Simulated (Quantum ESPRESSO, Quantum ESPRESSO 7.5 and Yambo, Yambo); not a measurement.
# A GW chain in Yambo: ZrS2 (P-3m1)

Aim: the G0W0 gap of ZrS2 (P-3m1) on PBE, step by step.

Program: Quantum ESPRESSO 7.5 and Yambo 5.3.0. Level of theory: PBE and many-body steps on it, plane waves. Results are calculated unless marked as measured.

**Experimental background.**

- Gap 1.68 eV: fundamental indirect gap, quoted from earlier experiment; bulk crystal (quoted in “Stress-Tuned Optical Transitions in Layered 1T-MX2 (M= Hf, Zr, Sn; X= S, Se) Crystals”, 2022, arxiv:2210.12074).

This is a report of a sequence of runs, with most program output left out.

**1. The starting structure**

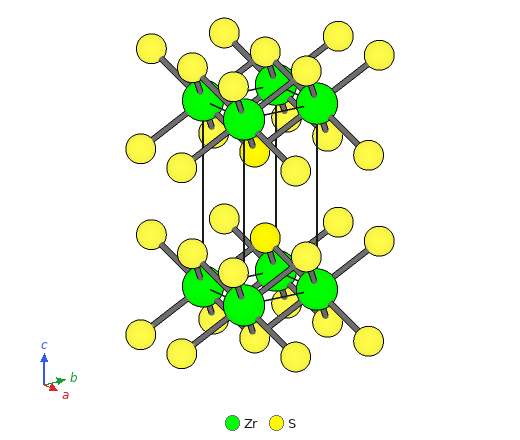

The starting structure, seen slightly off an axis (zirconium green, sulfur yellow). Some periodic images of atoms are drawn too.

The cell and positions are those that the Materials Project relaxed with its own functionals (PBE, PBE+U or r2SCAN), kept fixed.

**2. Ground state**

This step: Quantum ESPRESSO 7.5; DFT, PBE, plane waves, norm-conserving pseudopotentials.

The ground-state density comes first.

Input file pw.in:

```
&control
  calculation = 'scf'
  prefix = 'x'
  outdir = 'o'
  pseudo_dir = 'pseudo'
/
&system
  ibrav = 0
  nat = 3
  ntyp = 2
  ecutwfc = 58.0
  nbnd = 17
  force_symmorphic = .true.
/
&electrons
  conv_thr = 1e-10
  electron_maxstep = 80
  mixing_beta = 0.5
/
ATOMIC_SPECIES
  Zr 91.224 Zr.upf
  S 32.06 S.upf
CELL_PARAMETERS angstrom
  3.6913825498 0.0000000000 0.0000000000
  -1.8456912749 3.1968310632 0.0000000000
  0.0000000000 0.0000000000 6.0410770100
ATOMIC_POSITIONS crystal
  Zr 0.0000000000 0.0000000000 0.0000000000
  S 0.6666666667 0.3333333333 0.7620900300
  S 0.3333333333 0.6666666667 0.2379099700
K_POINTS automatic
  6 6 4 0 0 0
```

Launch:

```
OMP_NUM_THREADS=1 mpirun -n 4 pw.x -nk 4 -in pw.in > pw.out
```

Wall time 9.2 s (4 MPI ranks of Arm Neoverse V1, shared host); peak memory 0.27 GiB; 36 s of CPU time.

This step gave:

- total energy: -1982.7689 eV
- gap: 1.069 eV
- k of the valence top: 0, 0, 0
- k of the conduction bottom: 0, -0.5, -0.5
- least direct gap: 1.628 eV

The gap is indirect, with the least direct gap 0.56 eV higher.

**3. Bands along the symmetry lines**

The cheap functional maps the bands first; the places of the edges decide which points the dearer methods must see.

Input file pw.in:

```
&control
  calculation = 'bands'
  prefix = 'x'
  outdir = 'o'
  pseudo_dir = 'pseudo'
/
&system
  ibrav = 0
  nat = 3
  ntyp = 2
  ecutwfc = 58.0
  nbnd = 18
  force_symmorphic = .true.
/
&electrons
  conv_thr = 1e-9
  electron_maxstep = 80
  diago_full_acc = .true.
  diago_thr_init = 5e-6
/
ATOMIC_SPECIES
  Zr 91.224 Zr.upf
  S 32.06 S.upf
CELL_PARAMETERS angstrom
  3.6913825498 0.0000000000 0.0000000000
  -1.8456912749 3.1968310632 0.0000000000
  0.0000000000 0.0000000000 6.0410770100
ATOMIC_POSITIONS crystal
  Zr 0.0000000000 0.0000000000 0.0000000000
  S 0.6666666667 0.3333333333 0.7620900300
  S 0.3333333333 0.6666666667 0.2379099700
K_POINTS crystal
  75
  0.00000000 0.00000000 0.00000000 1
  0.06250000 0.00000000 0.00000000 1
  0.12500000 0.00000000 0.00000000 1
  0.18750000 0.00000000 0.00000000 1
  0.25000000 0.00000000 0.00000000 1
  0.31250000 0.00000000 0.00000000 1
  0.37500000 0.00000000 0.00000000 1
  0.43750000 0.00000000 0.00000000 1
  0.50000000 0.00000000 0.00000000 1
  0.47916667 0.04166667 0.00000000 1
  0.45833333 0.08333333 0.00000000 1
  0.43750000 0.12500000 0.00000000 1
  0.41666666 0.16666666 0.00000000 1
  0.39583333 0.20833333 0.00000000 1
  0.37500000 0.25000000 0.00000000 1
  0.35416666 0.29166666 0.00000000 1
  0.33333333 0.33333333 0.00000000 1
  0.29166666 0.29166666 0.00000000 1
  0.25000000 0.25000000 0.00000000 1
  0.20833333 0.20833333 0.00000000 1
  0.16666666 0.16666666 0.00000000 1
  0.12500000 0.12500000 0.00000000 1
  0.08333333 0.08333333 0.00000000 1
  0.04166667 0.04166667 0.00000000 1
  0.00000000 0.00000000 0.00000000 1
  0.00000000 0.00000000 0.06250000 1
  0.00000000 0.00000000 0.12500000 1
  0.00000000 0.00000000 0.18750000 1
  0.00000000 0.00000000 0.25000000 1
  0.00000000 0.00000000 0.31250000 1
  0.00000000 0.00000000 0.37500000 1
  0.00000000 0.00000000 0.43750000 1
  0.00000000 0.00000000 0.50000000 1
  0.06250000 0.00000000 0.50000000 1
  0.12500000 0.00000000 0.50000000 1
  0.18750000 0.00000000 0.50000000 1
  0.25000000 0.00000000 0.50000000 1
  0.31250000 0.00000000 0.50000000 1
  0.37500000 0.00000000 0.50000000 1
  0.43750000 0.00000000 0.50000000 1
  0.50000000 0.00000000 0.50000000 1
  0.47916667 0.04166667 0.50000000 1
  0.45833333 0.08333333 0.50000000 1
  0.43750000 0.12500000 0.50000000 1
  0.41666666 0.16666666 0.50000000 1
  0.39583333 0.20833333 0.50000000 1
  0.37500000 0.25000000 0.50000000 1
  0.35416666 0.29166666 0.50000000 1
  0.33333333 0.33333333 0.50000000 1
  0.29166666 0.29166666 0.50000000 1
  0.25000000 0.25000000 0.50000000 1
  0.20833333 0.20833333 0.50000000 1
  0.16666666 0.16666666 0.50000000 1
  0.12500000 0.12500000 0.50000000 1
  0.08333333 0.08333333 0.50000000 1
  0.04166667 0.04166667 0.50000000 1
  0.00000000 0.00000000 0.50000000 1
  0.50000000 0.00000000 0.50000000 1
  0.50000000 0.00000000 0.43750000 1
  0.50000000 0.00000000 0.37500000 1
  0.50000000 0.00000000 0.31250000 1
  0.50000000 0.00000000 0.25000000 1
  0.50000000 0.00000000 0.18750000 1
  0.50000000 0.00000000 0.12500000 1
  0.50000000 0.00000000 0.06250000 1
  0.50000000 -0.00000000 0.00000000 1
  0.33333333 0.33333333 0.50000000 1
  0.33333333 0.33333333 0.43750000 1
  0.33333333 0.33333333 0.37500000 1
  0.33333333 0.33333333 0.31250000 1
  0.33333333 0.33333333 0.25000000 1
  0.33333333 0.33333333 0.18750000 1
  0.33333333 0.33333333 0.12500000 1
  0.33333333 0.33333333 0.06250000 1
  0.33333333 0.33333333 0.00000000 1
```

Elapsed: 8.6 s, on 4 MPI ranks; peak memory 0.23 GiB.

This step gave:

```yaml
gap: 1.023 eV
k_of_the_valence_top: 0.125, 0, 0
k_of_the_conduction_bottom: 0.5, 0, 0.5
least_direct_gap: 1.628 eV
```

The gap is 1.023 eV, −0.046 eV from the run before at this level.

The electronic bands at the labelled points (eV, zero at the top of the highest filled band):

```csv
point,band 9,band 10,band 11,band 12,band 13,band 14,band 15,band 16
Γ,-2.77,-0.09,-0.09,-0.05,1.58,1.58,2.42,5.00
M,-2.45,-2.35,-1.65,-1.17,1.19,3.23,3.49,5.67
K,-3.26,-1.98,-1.98,-1.42,2.19,3.18,3.18,4.99
Γ,-2.77,-0.09,-0.09,-0.05,1.58,1.58,2.42,5.00
A,-2.75,-1.57,-0.18,-0.18,1.56,1.56,2.74,5.28
L,-2.56,-2.20,-0.97,-0.79,1.02,3.23,3.49,5.29
H,-3.04,-1.85,-1.75,-1.75,2.29,2.93,2.93,5.50
A,-2.75,-1.57,-0.18,-0.18,1.56,1.56,2.74,5.28
jump to L,-2.56,-2.20,-0.97,-0.79,1.02,3.23,3.49,5.29
M,-2.45,-2.35,-1.65,-1.17,1.19,3.23,3.49,5.67
jump to H,-3.04,-1.85,-1.75,-1.75,2.29,2.93,2.93,5.50
K,-3.26,-1.98,-1.98,-1.42,2.19,3.18,3.18,4.99
```

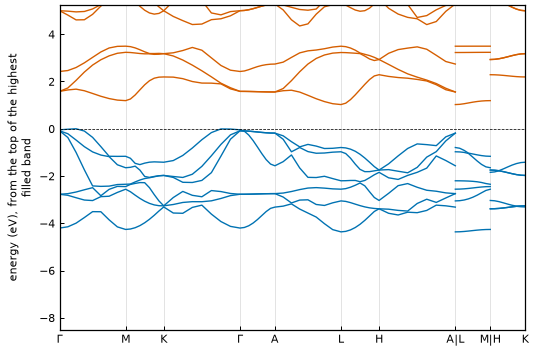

Electronic bands along the path; lines of filled and empty bands in two colours.

**4. Empty states on the mesh, 6×6×4 mesh, 87 bands**

The sums over transitions need many empty states on a uniform mesh; this step solves for them.

Input file pw.in:

```
&control
  calculation = 'nscf'
  prefix = 'x'
  outdir = 'o'
  pseudo_dir = 'pseudo'
/
&system
  ibrav = 0
  nat = 3
  ntyp = 2
  ecutwfc = 58.0
  nbnd = 87
  force_symmorphic = .true.
/
&electrons
  conv_thr = 1e-9
  electron_maxstep = 80
  diago_full_acc = .true.
  diago_thr_init = 5e-6
/
ATOMIC_SPECIES
  Zr 91.224 Zr.upf
  S 32.06 S.upf
CELL_PARAMETERS angstrom
  3.6913825498 0.0000000000 0.0000000000
  -1.8456912749 3.1968310632 0.0000000000
  0.0000000000 0.0000000000 6.0410770100
ATOMIC_POSITIONS crystal
  Zr 0.0000000000 0.0000000000 0.0000000000
  S 0.6666666667 0.3333333333 0.7620900300
  S 0.3333333333 0.6666666667 0.2379099700
K_POINTS automatic
  6 6 4 0 0 0
```

Run time: 18 s. Hardware: 4 MPI ranks; peak memory 0.31 GiB; 70 s of CPU time.

This step gave:

- gap: 1.069 eV
- k of the valence top: 0, 0, 0
- k of the conduction bottom: 0, -0.5, -0.5
- least direct gap: 1.628 eV
- k points computed: 24
- lowest point of the top converged band, above the valence top: 50.8490 eV

On this mesh the gap is 1.069 eV.

**5. Conversion and set-up**

This step: Yambo 5.3.0; conversion and set-up on PBE, plane waves, norm-conserving pseudopotentials.

The states are converted to the many-body program's format and the q mesh is built.

Launch:

```
(cd o/x.save; p2y > p2y.log; mv SAVE ../..); yambo > setup.log
```

**6. Screening and self-energy, 6×6×4 mesh, 87 bands, screening to 95.2 eV**

Now the one-shot GW correction: screening in the RPA, then the self-energy of the levels asked for.

This step: G0W0 on PBE, plane waves, norm-conserving pseudopotentials.

Input file gw1.in:

```
HF_and_locXC
gw0
dyson
ppa
em1d
rim_cut
RandQpts= 1000000
RandGvec= 1 RL
EXXRLvcs= 58 Ry
VXCRLvcs= 232 Ry
Chimod= "HARTREE"
% BndsRnXp
 1 | 87 |
%
NGsBlkXp= 7 Ry
% LongDrXp
 1 | 1 | 1 |
%
% GbndRnge
 1 | 87 |
%
DysSolver= "n"
ExtendOut
PPAPntXp= 27.21138 eV
% QPkrange
 1 | 24 | 7 | 15 |
%
```

Launch:

```
OMP_NUM_THREADS=1 mpirun -n 4 yambo -F gw1.in -J gw1 -C gw1 > gw1.log
```

This step gave:

* G0W0 gap on the mesh: 2.086 eV
* starting gap on the mesh: 1.069 eV
* k of the valence top: 0, 0.1667, 0
* k of the conduction bottom: 0, -0.5, -0.5
* least direct G0W0 gap on the computed points: 2.811 eV
* Z at the valence top: 0.7747
* Z at the conduction bottom: 0.7910

The gap on the mesh goes from 1.07 eV to 2.09 eV, a correction of +1.02 eV.

Limits: finite bands, cutoff and mesh; no spin-orbit coupling. v1 is the top filled band, c1 the lowest empty one. Levels before and after the correction, in eV, zero at the valence-band top of each column:

```csv
,conduction bottom,valence top
Kohn-Sham,1.07,0.00
G0W0,2.09,0.00
```

```csv
,level,energy (eV)
Kohn-Sham,(0 0.167 0) v4,-2.570
Kohn-Sham,(0 0.167 0) v3,-1.445
Kohn-Sham,(0 0.167 0) v2,-0.623
Kohn-Sham,(0 0.167 0) v1,0.000
Kohn-Sham,(0 0.167 0) c1,1.686
Kohn-Sham,(0 0.167 0) c2,2.330
Kohn-Sham,(0 0.167 0) c3,2.764
Kohn-Sham,(0 -0.5 -0.5) v4,-2.512
Kohn-Sham,(0 -0.5 -0.5) v3,-2.157
Kohn-Sham,(0 -0.5 -0.5) v2,-0.928
Kohn-Sham,(0 -0.5 -0.5) v1,-0.748
Kohn-Sham,(0 -0.5 -0.5) c1,1.069
Kohn-Sham,(0 -0.5 -0.5) c2,3.272
Kohn-Sham,(0 -0.5 -0.5) c3,3.539
G0W0,(0 0.167 0) v4,-2.548
G0W0,(0 0.167 0) v3,-1.497
G0W0,(0 0.167 0) v2,-0.599
G0W0,(0 0.167 0) v1,0.000
G0W0,(0 0.167 0) c1,2.811
G0W0,(0 0.167 0) c2,3.526
G0W0,(0 0.167 0) c3,3.941
G0W0,(0 -0.5 -0.5) v4,-2.523
G0W0,(0 -0.5 -0.5) v3,-2.185
G0W0,(0 -0.5 -0.5) v2,-1.021
G0W0,(0 -0.5 -0.5) v1,-0.818
G0W0,(0 -0.5 -0.5) c1,2.086
G0W0,(0 -0.5 -0.5) c2,4.703
G0W0,(0 -0.5 -0.5) c3,4.947
```

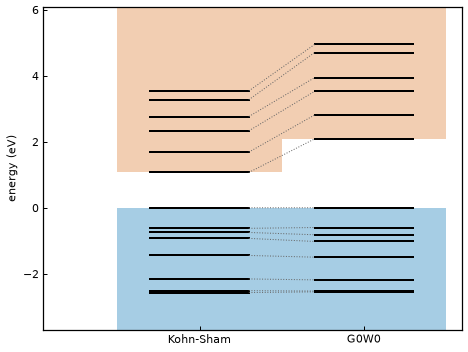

Levels before and after the correction. Shaded: valence and conduction bands.

**7. Where the time went**

Times are wall times on the hardware named with each run, good to a factor of about two.

```csv
step,time,memory (GiB)
ground state,9.2 s,0.27
bands along the symmetry lines,8.6 s,0.23
empty states on the mesh,18 s,0.31
```

**8. What came out**

| Quantity | Value |
| --- | --- |
| PBE gap | 1.02 eV, indirect |
| G0W0 gap on the mesh | 2.09 eV |
| G0W0 gap over the zone (rigid shift) | 2.04 eV |
| GW settings | 6×6×4 mesh, 87 bands, screening to 95.2 eV, Godby-Needs plasmon pole |
| known limits | not at the basis limit; no spin-orbit coupling |

What this shows: G0W0 moves the gap on the mesh from 1.07 eV to 2.09 eV (+1.02 eV), with Z of 0.77 and 0.79 at the edges. The mesh misses the band edges by 0.05 eV in all; a rigid shift gives 2.04 eV for the zone. The dearest step here is «screening and self-energy». Against experiment, by G0W0@PBE: the gap of 2.04 eV lies +0.36 eV from the measured 1.68 eV (indirect, quoted 2022). The calculation has static nuclei and no excitons; a measured gap holds zero-point and thermal motion, which mostly lowers it. Bands and cutoff are finite, so the gap is not at the basis limit. The miss can reach some tenths of an eV and take either sign; the mesh is an error of its own. The many-body steps are scalar-relativistic: spin-orbit coupling is not in them.

[Paths, hosts, dates, memory and timing lines, banners, echoed tables and standing remarks are left out of the program output.]

[Logs are printed without paths, hosts, clocks, repeated set-up lines and the standing remarks that a program may print on its own settings, such as how far it seeks lower states.]

[Runs of the session that timed out or met a known fault of the program may be left out.]

[Hosts, paths, dates, database ids (printed as entryN), source tags and the programs' standing remarks are cut or masked in the printed files.]
